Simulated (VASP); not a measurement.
# Mg2BrCl3: accuracy against cost in the precision settings and speed settings, part 5 of 5

Aim: find what the precision settings and speed settings change for Mg2BrCl3, and what they cost. The atoms are off their equilibrium sites, so that forces can be compared too. The series runs use PBE, on a cell relaxed with PBE. The cell is invented: it takes the structure of a Materials Project entry for MgCl2 (space group 2 there), with some of its atoms replaced by other elements, volume scaled by an estimate. It may not be a known or stable phase.

VASP 6.6.1; PBE; plane waves and PAW (Br, Cl, Mg); invented cell.

Still holding for the runs below: Spin-orbit coupling is off here; it would split degenerate levels, and it lifts a valence top of Br p states by about 0.1 eV.

So far. Step 20 (Speed settings: NSIM = 8): Against the first of the series the energy stays within 0.01 meV an atom and the pressure within 0.01 GPa, after 14 cycles in 37 s. Step 21 (Speed settings: ALGO = Fast): Against the first of the series the energy stays within 0.01 meV an atom and the pressure within 0.01 GPa, after 15 cycles in 42 s.

## Step 22: Speed settings: ISYM = 0

File INCAR:

```
SYSTEM = Mg2BrCl3
PREC = Accurate
ENCUT = 400
EDIFF = 1E-06
NELM = 100
ISMEAR = -1
SIGMA = 0.05
LREAL = .FALSE.
ALGO = Normal
GGA = PE
NBANDS = 22
LORBIT = 11
LWAVE = .FALSE.
LCHARG = .FALSE.
KPAR = 8
ISIF = 2
ISYM = 0
```

File POSCAR:

```
Mg2BrCl3
1.0
    6.8250522344      0.0123374072     -0.0203061969
    1.5694631944      7.1769037554     -0.1079299663
    2.9025531970      2.4592977586      6.0192145089
Br Cl Mg
1 3 2
Direct
    0.5020500000      0.5068460000      0.0013990000
    0.7821230000      0.9843190000      0.9002250000
    0.2155710000      0.0160030000      0.1001490000
    0.4998520000     -0.0011410000      0.4955620000
    0.4904050000      0.8724270000      0.8597500000
    0.4928770000      0.1302090000      0.1452690000
```

File KPOINTS:

```
Automatic mesh
0
Gamma
5 4 5
0 0 0
```

The projector-augmented-wave data sets are Br, Cl and Mg (PBE family, release 64).

On the command line:

```
mpirun -np 8 vasp_std
```

Log:

```text
[... set-up lines as in an earlier step ...]
 entering main loop
       N       E                     dE             d eps       ncg     rms          rms(c)
[... 5 cycles as in an earlier step ...]
DAV:   6    -0.200570751823E+02    0.88961E+00   -0.16878E+00  2694   0.568E+00    0.384E+00
[... 2 cycles as in an earlier step ...]
DAV:   9    -0.199839466981E+02   -0.61594E-03   -0.22346E-03  2820   0.264E-01    0.173E-01
[... 1 cycle as in an earlier step ...]
DAV:  11    -0.199849039896E+02   -0.94714E-04   -0.19626E-04  2846   0.758E-02    0.290E-02
DAV:  12    -0.199849048830E+02   -0.89336E-06   -0.13270E-05  2772   0.208E-02    0.178E-02
[... 1 cycle as in an earlier step ...]
DAV:  14    -0.199849103488E+02   -0.11594E-07   -0.45525E-07  2016   0.503E-03
   1 F= -.19984910E+02 E0= -.19984910E+02  d E =-.399991E-10
```

It took 36 s on 8 MPI ranks of AMD EPYC 7R43, shared host; peak memory 3.6 GiB; 4.7 min of CPU time.

From OUTCAR (step 22):

```text
  Total       -1.4236398     -0.2532020      0.2954299     -0.2503646     -0.6305151      0.3466434
  in kB       -7.6831509     -1.3664896      1.5943870     -1.3511767     -3.4027869      1.8707774
  external PRESSURE =      -2.4850845 kB  Pullay stress =       0.0000000 kB

  FREE ENERGIE OF THE ION-ELECTRON SYSTEM (eV)
  ---------------------------------------------------
  free  energy   TOTEN  =       -19.9849103488 eV

[... 4 parts as in an earlier step ...]

[... 1 further part left out ...]
[key lines of the parts left out:]
E-fermi :  -2.7107
```

Against the first of the series the energy stays within 0.01 meV an atom and the pressure within 0.01 GPa, after 14 cycles in 36 s.

## Step 23: Speed settings: PREC = Normal

Edit INCAR of step 22 so:

```diff
@@ -1,3 +1,3 @@
 SYSTEM = Mg2BrCl3
-PREC = Accurate
+PREC = Normal
 ENCUT = 400
@@ -16,2 +16 @@
 ISIF = 2
-ISYM = 0
```

POSCAR is that of step 22.

KPOINTS is that of step 22.

On the command line:

```
mpirun -np 8 vasp_std
```

Log:

```text
[... set-up lines as in an earlier step ...]
 entering main loop
       N       E                     dE             d eps       ncg     rms          rms(c)
[... 14 cycles as in an earlier step ...]
   1 F= -.19984843E+02 E0= -.19984843E+02  d E =-.400419E-10
```

The job ended after 20 s (8 MPI ranks; peak memory 2.8 GiB; 2.5 min of CPU time).

Parts of OUTCAR (step 23):

```text
[... 6 parts as in an earlier step ...]

[... 1 further part left out ...]
[key lines of the parts left out:]
E-fermi :  -2.7108
```

Against the first of the series the energy moves by +0.01 meV an atom while the pressure stays within 0.01 GPa, after 14 cycles in 20 s.

## Step 24: Speed settings: LPLANE off

Edit INCAR of step 23 so:

```diff
@@ -1,3 +1,3 @@
 SYSTEM = Mg2BrCl3
-PREC = Normal
+PREC = Accurate
 ENCUT = 400
@@ -16 +16,2 @@
 ISIF = 2
+LPLANE = .FALSE.
```

POSCAR is that of step 23.

KPOINTS is that of step 23.

On the command line:

```
mpirun -np 8 vasp_std
```

Log:

```text
[... set-up lines as in an earlier step ...]
 entering main loop
       N       E                     dE             d eps       ncg     rms          rms(c)
[... 14 cycles as in an earlier step ...]
   1 F= -.19984910E+02 E0= -.19984910E+02  d E =-.399991E-10
```

It took 37 s on 8 MPI ranks; peak memory 3.6 GiB; 4.8 min of CPU time.

From OUTCAR (step 24):

```text
[... 6 parts as in an earlier step ...]

[... 1 further part left out ...]
[key lines of the parts left out:]
E-fermi :  -2.7107
```

Against the first of the series the energy stays within 0.01 meV an atom and the pressure within 0.01 GPa, after 14 cycles in 37 s.

## Step 25: The speed settings series as a table

This step: convergence of PBE results with the speed; plane waves and PAW; invented cell (VASP 6.6.1).

This step runs nothing: it gathers the runs above.

Differences are taken from the run with PREC = Normal. Results of the series, by row:

```csv
setting,status,energy less the reference (meV/atom),pressure (GPa),largest force difference (meV/Å),gap (eV),SCF cycles,wall time (s)
"KPAR = 1, NCORE = 1",converged,-0.01125,-0.2487,0.573,4.611,14,38
"KPAR = 1, NCORE = 2",converged,-0.01125,-0.2487,0.573,4.611,14,33
"KPAR = 1, NCORE = 8",converged,-0.01124,-0.2485,0.497,4.611,14,26
"KPAR = 2, NCORE = 1",converged,-0.01125,-0.2487,0.573,4.611,14,40
"KPAR = 2, NCORE = 4",converged,-0.01124,-0.2485,0.497,4.611,14,27
"KPAR = 8, NCORE = 1",converged,-0.01124,-0.2485,0.497,4.611,14,39
LREAL = Auto,converged,-0.2677,-0.2474,3.767,4.611,14,46
NSIM = 1,converged,-0.01126,-0.2487,1.222,4.611,14,35
NSIM = 8,converged,-0.01125,-0.2487,0.685,4.611,14,37
ALGO = Fast,converged,-0.01127,-0.2468,1.072,4.611,15,42
ISYM = 0,converged,-0.01124,-0.2485,0.497,4.611,14,36
PREC = Normal,converged,0,-0.249,0,4.611,14,19.8
LPLANE = .FALSE.,converged,-0.01124,-0.2485,0.497,4.611,14,37
```

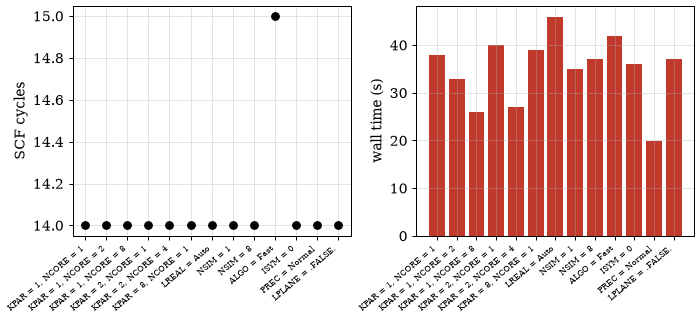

The SCF cycles and the wall time by setting.

## Step 26: Summary of results

| Property | Result |
| --- | --- |
| spread of the pressure over the precision settings | 0.00595 GPa |
| spread of the energy over the precision settings | 0.730 meV/atom |
| fastest of the speed settings | PREC = Normal (20 s) |
| slowest of the speed settings | LREAL = Auto (46 s) |
| spread of the pressure over the speed settings | 0.00218 GPa |
| spread of the energy over the speed settings | 0.268 meV/atom |

In words: Among the precision settings, LASPH = .TRUE. moves the energy most against PREC = Accurate (-0.4 meV an atom). The fastest converged run is PREC = Low, at 23 s against 46 s; on a shared host such times are rough. LREAL = Auto is slower here: projection in real space pays only in large cells. Among the speed settings, LREAL = Auto moves the energy most against PREC = Normal (-0.3 meV an atom, 3.8 meV/Å in forces). No setting beats the 20 s of PREC = Normal by a fifth or more; the slowest converged run is LREAL = Auto, at 46 s. On a shared host such times are rough.

[Lines on the potential files, build, host, timing and source positions are cut from VASP's logs without a mark.]

[Logs are printed without paths, hosts, clocks, repeated set-up lines and the standing remarks that a program may print on its own settings, such as how far it seeks lower states.]

[Hosts, paths, dates, database ids (printed as entryN), source tags and the programs' standing remarks are cut or masked in the printed files.]

[A measured line is paired with the nearest computed mode of its activity, which favours agreement.]

[In band tables of VASP the shares of atoms and orbitals are scaled to a sum of 1 inside the atoms' spheres.]
